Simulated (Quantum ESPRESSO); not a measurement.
# Bands by layer and vacuum level of monolayer T-SnSe2, part 2 of 6

Wanted: the bands by layer, the work function or ionisation potential, and valence spectra of monolayer T-SnSe2.

Quantum ESPRESSO 7.5; DFT, PBEsol, plane waves, ultrasoft GBRV pseudopotentials, scalar-relativistic (the session's first sound run).

So far: Starting point; Projected DOS and spectra.

## Step 3: Relaxing the atoms

System of this step: SnSe2. The cell holds 3 atoms: 2 Se and 1 Sn. Its edges and angles: a = 3.811 Å, b = 3.811 Å, c = 18.056 Å, α = 90.0°, β = 90.0°, γ = 120.0°. It derives from SnSe2. How the cell was made: sheets cut from a layered crystal; 1 sheet. Regions: L1, 1 atom (1 Se); L2, 1 atom (1 Sn); L3, 1 atom (1 Se). Vacuum lies along c.

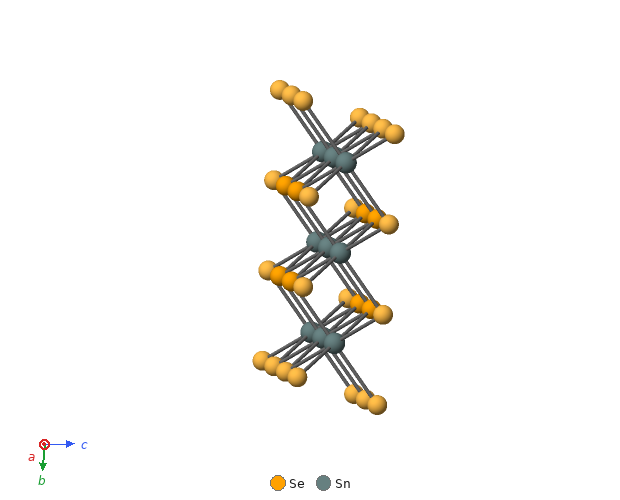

The cell of this step (selenium orange, tin teal). 2×2×1 cells are drawn. Some periodic images of atoms are drawn too.

Levels and vacuum steps follow bond lengths, so the atoms are relaxed first. A dispersion term is on.

Input file relax.in:

```
&control
  calculation = 'relax'
  prefix = 'pes'
  outdir = './tmp'
  pseudo_dir = './pp'
  tprnfor = .true.
  nstep = 45
  forc_conv_thr = 0.00117
/
&system
  ibrav = 0
  nat = 3
  ntyp = 2
  ecutwfc = 40.0
  ecutrho = 200.0
  occupations = 'smearing'
  nbnd = 21
  smearing = 'fd'
  degauss = 0.00147
  vdw_corr = 'dft-d3'
  dftd3_version = 4
/
&electrons
  conv_thr = 1.8e-08
  mixing_beta = 0.3
  electron_maxstep = 120
  mixing_mode = 'local-TF'
/
&ions
/
ATOMIC_SPECIES
Se 78.9710 se_pbesol_v1.uspp.F.UPF
Sn 118.7100 sn_pbesol_v1.4.uspp.F.UPF
CELL_PARAMETERS angstrom
 3.811000000 0.000000000 0.000000000
 -1.905500000 3.300422814 0.000000000
 0.000000000 0.000000000 18.055728000
ATOMIC_POSITIONS crystal
Se 0.333333333 0.666666667 0.584619352
Sn 0.000000000 0.000000000 0.500000000
Se 0.666666667 0.333333333 0.415380648
K_POINTS automatic
6 6 1 0 0 0
```

Started as:

```
OMP_NUM_THREADS=1 mpirun -n 4 pw.x -nk 4 -in relax.in > relax.out
```

The log of the run:

```text
[banner, memory and clock lines left out]
Program PWSCF v.7.5 starts

          URL

     Message from routine setup:
     using ibrav=0 with symmetry is DISCOURAGED, use correct ibrav instead

     G-vector sticks info

     bravais-lattice index     =            0
     lattice parameter (alat)  =       7.2017  a.u.
     unit-cell volume          =    1532.5693 (a.u.)^3
     number of atoms/cell      =            3
     number of atomic types    =            2
     number of electrons       =        26.00
     number of Kohn-Sham states=           21
     kinetic-energy cutoff     =      40.0000  Ry
     charge density cutoff     =     200.0000  Ry
     scf convergence threshold =      1.8E-08
     mixing beta               =       0.3000
     number of iterations used =            8  local-TF  mixing
     energy convergence thresh.=      1.0E-04
     force convergence thresh. =      1.2E-03
     Exchange-correlation= SLA  PW   PSX  PSC
                           (   1   4  10   8   0   0   0)
     nstep                     =           45

     celldm(1)=   7.201746  celldm(2)=   0.000000  celldm(3)=   0.000000
     celldm(4)=   0.000000  celldm(5)=   0.000000  celldm(6)=   0.000000

     crystal axes: (cart. coord. in units of alat)
               a(1) = (   1.000000   0.000000   0.000000 )
               a(2) = (  -0.500000   0.866025   0.000000 )
               a(3) = (   0.000000   0.000000   4.737793 )

     reciprocal axes: (cart. coord. in units 2 pi/alat)
               b(1) = (  1.000000  0.577350 -0.000000 )
               b(2) = (  0.000000  1.154701  0.000000 )
               b(3) = (  0.000000 -0.000000  0.211069 )

     PseudoPot. # 1 for Se read from file:
     ./pp/se_pbesol_v1.uspp.F.UPF
     Pseudo is Ultrasoft + core correction, Zval =  6.0
     Generated by new atomic code, or converted to UPF format
     Using radial grid of  877 points,  6 beta functions with:
                l(1) =   0
                l(2) =   0
                l(3) =   1
                l(4) =   1
                l(5) =   2
                l(6) =   2
     Q(r) pseudized with  8 coefficients,  rinner =    1.300   1.300   1.300
                                                       1.300   1.300

     PseudoPot. # 2 for Sn read from file:
     ./pp/sn_pbesol_v1.4.uspp.F.UPF
     Pseudo is Ultrasoft + core correction, Zval = 14.0
     Generated by new atomic code, or converted to UPF format
     Using radial grid of  891 points,  6 beta functions with:
                l(1) =   0
                l(2) =   0
                l(3) =   1
                l(4) =   1
                l(5) =   2
                l(6) =   2
     Q(r) pseudized with  8 coefficients,  rinner =    1.350   1.350   1.350
                                                       1.350   1.350

     atomic species   valence    mass     pseudopotential
     Se                6.00    78.97100     Se( 1.00)
     Sn               14.00   118.71000     Sn( 1.00)

     12 Sym. Ops., with inversion, found

   Cartesian axes

     site n.     atom                  positions (alat units)
         1        Se     tau(   1) = (  -0.0000000   0.5773503   2.7698053  )
         2        Sn     tau(   2) = (   0.0000000   0.0000000   2.3688964  )
         3        Se     tau(   3) = (   0.5000000   0.2886751   1.9679874  )

     DFT-D3 Dispersion Correction (3-body terms):
       Reference C6 values for interpolation:

         atom   Coordination number   C6
         Se         0.000           427.35
         Se         0.990           427.57
         Se         1.981           421.05
         Sn         0.000          1255.14
         Sn         0.951          1084.09
         Sn         1.950          1010.83
         Sn         2.926           818.29
         Sn         3.912           672.20

       Values used:

         atom   Coordination number  R0_AB[au]  C6      C8
         Se         3.085            3.332    421.05  29958.36
         Sn         6.484            3.957    672.20  84369.06
         Se         3.085            3.332    421.05  29958.36

         Molecular C6 ( Ry / a.u.^6 ) =      4481.92

     number of k points=     7  Fermi-Dirac smearing, width (Ry)=  0.0015
                       cart. coord. in units 2pi/alat
        k(    1) = (   0.0000000   0.0000000   0.0000000), wk =   0.0555556
        k(    2) = (   0.0000000   0.1924501   0.0000000), wk =   0.3333333
        k(    3) = (   0.0000000   0.3849002   0.0000000), wk =   0.3333333
        k(    4) = (   0.0000000  -0.5773503   0.0000000), wk =   0.1666667
        k(    5) = (   0.1666667   0.2886751   0.0000000), wk =   0.3333333
        k(    6) = (   0.1666667   0.4811252   0.0000000), wk =   0.6666667
        k(    7) = (   0.3333333   0.5773503   0.0000000), wk =   0.1111111

     Dense  grid:    73125 G-vectors     FFT dimensions: (  36,  36, 160)

     Smooth grid:    52511 G-vectors     FFT dimensions: (  30,  30, 144)

     Initial potential from superposition of free atoms

     starting charge      24.9998, renormalised to      26.0000

     negative rho (up, down):  2.250E-04 0.000E+00
     Starting wfcs are   17 randomized atomic wfcs +    4 random wfcs

     per-process dynamical memory:    61.6 Mb

     Self-consistent Calculation

     iteration #  1     ecut=    40.00 Ry     beta= 0.30
     Davidson diagonalization with overlap
     ethr =  1.00E-02,  avg # of iterations =  9.3

     negative rho (up, down):  1.705E-04 0.000E+00

     total energy              =    -245.75205010 Ry
     estimated scf accuracy    <       0.47887163 Ry

     iteration #  2     ecut=    40.00 Ry     beta= 0.30
     Davidson diagonalization with overlap
     ethr =  1.84E-03,  avg # of iterations =  1.3

     negative rho (up, down):  3.018E-04 0.000E+00

     total energy              =    -245.55895084 Ry
     estimated scf accuracy    <       0.30949659 Ry

     iteration #  3     ecut=    40.00 Ry     beta= 0.30
     Davidson diagonalization with overlap
     ethr =  1.19E-03,  avg # of iterations =  3.0

     negative rho (up, down):  2.422E-04 0.000E+00

     total energy              =    -245.63054151 Ry
     estimated scf accuracy    <       0.00794191 Ry

     iteration #  4     ecut=    40.00 Ry     beta= 0.30
     Davidson diagonalization with overlap
     ethr =  3.05E-05,  avg # of iterations =  8.0

     negative rho (up, down):  5.398E-04 0.000E+00

     total energy              =    -245.62950832 Ry
     estimated scf accuracy    <       0.00377736 Ry

     iteration #  5     ecut=    40.00 Ry     beta= 0.30
     Davidson diagonalization with overlap
[...]
k = 0.1667 0.4811 0.0000 (  6561 PWs)   bands (ev):

[...]
k = 0.3333 0.5774 0.0000 (  6561 PWs)   bands (ev):

[...]
4.9233   6.2841   6.9053   6.9053   7.0130

     the Fermi energy is    -1.3968 ev

!    total energy              =    -245.63137762 Ry
[...]
smearing contrib. (-TS)   =      -0.00000000 Ry
     internal energy E=F+TS    =    -245.63137762 Ry

     The total energy is F=E-TS. E is the sum of the following terms:
     one-electron contribution =    -698.61747667 Ry
     hartree contribution      =     356.42732234 Ry
     xc contribution           =    -101.42479579 Ry
     ewald contribution        =     198.02863108 Ry
     DFT-D3 Dispersion         =      -0.04505859 Ry

     convergence has been achieved in   9 iterations

[...]
Forces acting on atoms (cartesian axes, Ry/au):

     atom    1 type  1   force =    -0.00000000    0.00000000    0.00420102
     atom    2 type  2   force =    -0.00000000   -0.00000000    0.00000000
     atom    3 type  1   force =     0.00000000    0.00000000   -0.00420102

     Total force =     0.005941     Total SCF correction =     0.000027
     Energy error            =      5.1E-04 Ry
     Gradient error          =      4.2E-03 Ry/Bohr

     number of scf cycles    =   4
     number of bfgs steps    =   3

     energy             old  =    -245.6308663595 Ry
     energy             new  =    -245.6313776233 Ry

     CASE: energy            _new < energy            _old

     new trust radius        =       0.0201652922 bohr
     new conv_thr            =       0.0000000006 Ry

ATOMIC_POSITIONS (crystal)
Se               0.3333333330        0.6666666670        0.5874319245
Sn               0.0000000000        0.0000000000        0.5000000000
Se               0.6666666670        0.3333333330        0.4125680755

     XML data file
     NEW-OLD atomic charge density approx. for the potential

[...]
per-process dynamical memory:    65.9 Mb

     Self-consistent Calculation

     iteration #  1     ecut=    40.00 Ry     beta= 0.30
[...]
Threshold (ethr) on eigenvalues was too large:
     Diagonalizing with lowered threshold

     Davidson diagonalization with overlap
     ethr =  4.98E-08,  avg # of iterations =  6.3

[...]
total energy              =    -245.63146715 Ry
     estimated scf accuracy    <       0.00001376 Ry

     iteration #  2     ecut=    40.00 Ry     beta= 0.30
     Davidson diagonalization with overlap
     ethr =  5.29E-08,  avg # of iterations =  1.0

     negative rho (up, down):  3.141E-04 0.000E+00

     total energy              =    -245.63146338 Ry
     estimated scf accuracy    <       0.00000834 Ry

     iteration #  3     ecut=    40.00 Ry     beta= 0.30
     Davidson diagonalization with overlap
     ethr =  3.21E-08,  avg # of iterations =  2.0

     negative rho (up, down):  3.085E-04 0.000E+00

     total energy              =    -245.63146446 Ry
     estimated scf accuracy    <       0.00000023 Ry

     iteration #  4     ecut=    40.00 Ry     beta= 0.30
     Davidson diagonalization with overlap
     ethr =  8.75E-10,  avg # of iterations =  5.1

     negative rho (up, down):  3.078E-04 0.000E+00

     total energy              =    -245.63146458 Ry
     estimated scf accuracy    <       0.00000006 Ry

     iteration #  5     ecut=    40.00 Ry     beta= 0.30
     Davidson diagonalization with overlap
     ethr =  2.28E-10,  avg # of iterations =  3.1

     negative rho (up, down):  3.138E-04 0.000E+00

     total energy              =    -245.63146459 Ry
     estimated scf accuracy    <       0.00000004 Ry

     iteration #  6     ecut=    40.00 Ry     beta= 0.30
     Davidson diagonalization with overlap
     ethr =  1.52E-10,  avg # of iterations =  2.0

     negative rho (up, down):  3.211E-04 0.000E+00

     total energy              =    -245.63146459 Ry
     estimated scf accuracy    <       0.00000002 Ry

     iteration #  7     ecut=    40.00 Ry     beta= 0.30
     Davidson diagonalization with overlap
     ethr =  6.98E-11,  avg # of iterations =  3.3

     negative rho (up, down):  3.276E-04 0.000E+00

     total energy              =    -245.63146460 Ry
     estimated scf accuracy    <          3.7E-09 Ry

     iteration #  8     ecut=    40.00 Ry     beta= 0.30
     Davidson diagonalization with overlap
     ethr =  1.44E-11,  avg # of iterations =  3.1

     negative rho (up, down):  3.321E-04 0.000E+00

     End of self-consistent calculation

          k = 0.0000 0.0000 0.0000 (  6591 PWs)   bands (ev):

[...]
2.8192   3.7580   3.9965   4.8029   6.1361

          k = 0.0000 0.1925 0.0000 (  6561 PWs)   bands (ev):

[...]
3.3917   4.1593   4.3312   5.2922   5.5377

          k = 0.0000 0.3849 0.0000 (  6534 PWs)   bands (ev):

[...]
3.9774   4.5113   5.1573   5.6704   6.2582

          k = 0.0000-0.5774 0.0000 (  6560 PWs)   bands (ev):

   -22.9135 -22.8366 -22.8333 -22.7876 -22.7850 -13.8489 -13.4293  -8.8867
    -6.2931  -4.1382  -4.0710  -2.5158  -2.1206  -1.0149   2.2650   3.6371
     3.7741   4.0347   6.8287   6.8880   7.1205

          k = 0.1667 0.2887 0.0000 (  6539 PWs)   bands (ev):

   -22.8853 -22.8469 -22.8208 -22.8098 -22.7946 -14.6596 -13.5644  -7.9525
    -4.9815  -4.6550  -3.2763  -2.7439  -2.2719   0.4580   2.9067   3.3428
     3.8408   4.7758   5.0249   5.5197   5.8871

          k = 0.1667 0.4811 0.0000 (  6561 PWs)   bands (ev):

   -22.8988 -22.8487 -22.8248 -22.7988 -22.7856 -13.9169 -13.3636  -8.7581
    -5.9436  -4.9080  -4.2528  -2.8384  -2.3269  -0.0770   3.1725   3.5493
     4.0918   4.6506   6.1713   6.6889   7.1201

          k = 0.3333 0.5774 0.0000 (  6561 PWs)   bands (ev):

   -22.8755 -22.8755 -22.8086 -22.8086 -22.7884 -13.4538 -13.4538  -9.0133
    -5.5310  -5.5310  -5.1466  -2.6495  -2.6495   0.0848   3.5099   3.5099
     4.8885   6.3208   6.9292   6.9292   7.0254

     the Fermi energy is    -1.3913 ev

!    total energy              =    -245.63146460 Ry
     estimated scf accuracy    <          3.0E-10 Ry
     smearing contrib. (-TS)   =      -0.00000000 Ry
     internal energy E=F+TS    =    -245.63146460 Ry

     The total energy is F=E-TS. E is the sum of the following terms:
     one-electron contribution =    -696.80590978 Ry
     hartree contribution      =     355.52933011 Ry
     xc contribution           =    -101.41317639 Ry
     ewald contribution        =     197.10327726 Ry
     DFT-D3 Dispersion         =      -0.04498581 Ry

     convergence has been achieved in   8 iterations

     negative rho (up, down):  3.321E-04 0.000E+00

     Forces acting on atoms (cartesian axes, Ry/au):

     atom    1 type  1   force =     0.00000000    0.00000000    0.00007305
     atom    2 type  2   force =     0.00000000    0.00000000    0.00000000
     atom    3 type  1   force =     0.00000000   -0.00000000   -0.00007305

     Total force =     0.000103     Total SCF correction =     0.000010
     SCF correction compared to forces is large: reduce conv_thr to get better values
     Energy error            =      8.7E-05 Ry
     Gradient error          =      7.3E-05 Ry/Bohr

     bfgs converged in   5 scf cycles and   4 bfgs steps
     (criteria: energy <  1.0E-04 Ry, force <  1.2E-03 Ry/Bohr)

     End of BFGS Geometry Optimization

     Final energy             =    -245.6314646005 Ry

     File ./tmp/pes.bfgs deleted, as requested
Begin final coordinates

ATOMIC_POSITIONS (crystal)
Se               0.3333333330        0.6666666670        0.5874319245
Sn               0.0000000000        0.0000000000        0.5000000000
Se               0.6666666670        0.3333333330        0.4125680755
End final coordinates

     XML data file, charge density, pseudopotentials, collected wavefunctions

                                        0.00s GPU  (     418 calls)
```

Wall time 41 s (4 MPI ranks of AMD EPYC 7R43, shared host).

Step by step:

```tsv
step	energy less that of the first step (eV)	largest force (eV/Å)
1	0.0000	0.5197
2	-0.0099	0.4077
3	-0.0181	0.2867
4	-0.0250	0.1080
5	-0.0262	0.0019
```

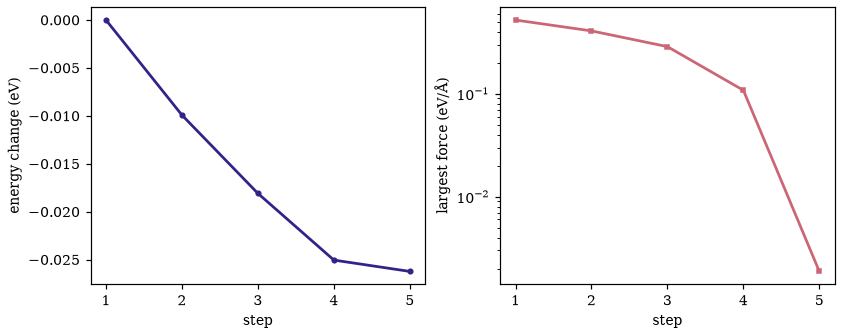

Energy and largest force along the relaxation.

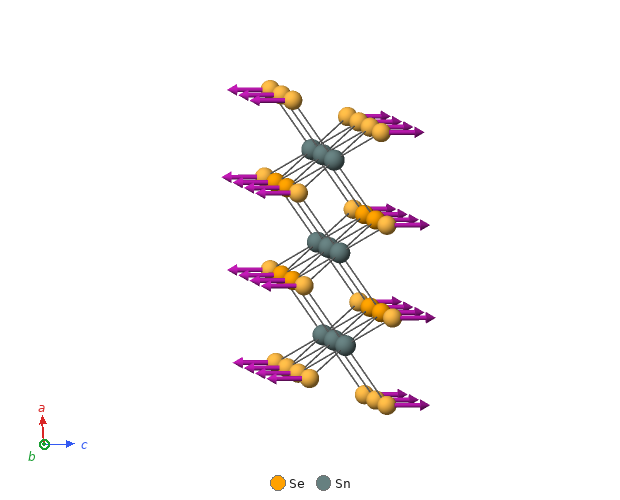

Displacements in the relaxation, exaggerated; the longest in the cell stands for 0.05 Å. 2×2×1 cells are drawn. Some periodic images of atoms are drawn too.

The atoms that moved most (Å):

```tsv
atom	dx	dy	dz	length
Se3	0.000	0.000	-0.051	0.051
Se1	0.000	0.000	0.051	0.051
```

The relaxed structure:

```
CELL_PARAMETERS angstrom
3.81100 0.00000 0.00000
-1.90550 3.30042 0.00000
0.00000 0.00000 18.05573
ATOMIC_POSITIONS crystal
Se 0.33333 0.66667 0.58743
Sn 0.00000 0.00000 0.50000
Se 0.66667 0.33333 0.41257
```

Numbers from this step:

* free energy: -3341.9863 eV
* Fermi energy: -1.391 eV
* gap on the k-mesh: 0.7678 eV

The relaxation ends 8.7 meV an atom lower, with a largest force of 0.0019 eV/Å.

(Continued in part 3 of 6.)

[Logs are printed without paths, hosts, clocks, repeated set-up lines and the standing remarks that a program may print on its own settings, such as how far it seeks lower states.]

[Hosts, paths, dates, database ids (printed as entryN), source tags and the programs' standing remarks are cut or masked in the printed files.]

[Maps of the electrostatic potential energy from the unnamed code leave out the sawtooth potential of an applied field or a dipole correction, so their vacuum need not be flat; work functions include it.]
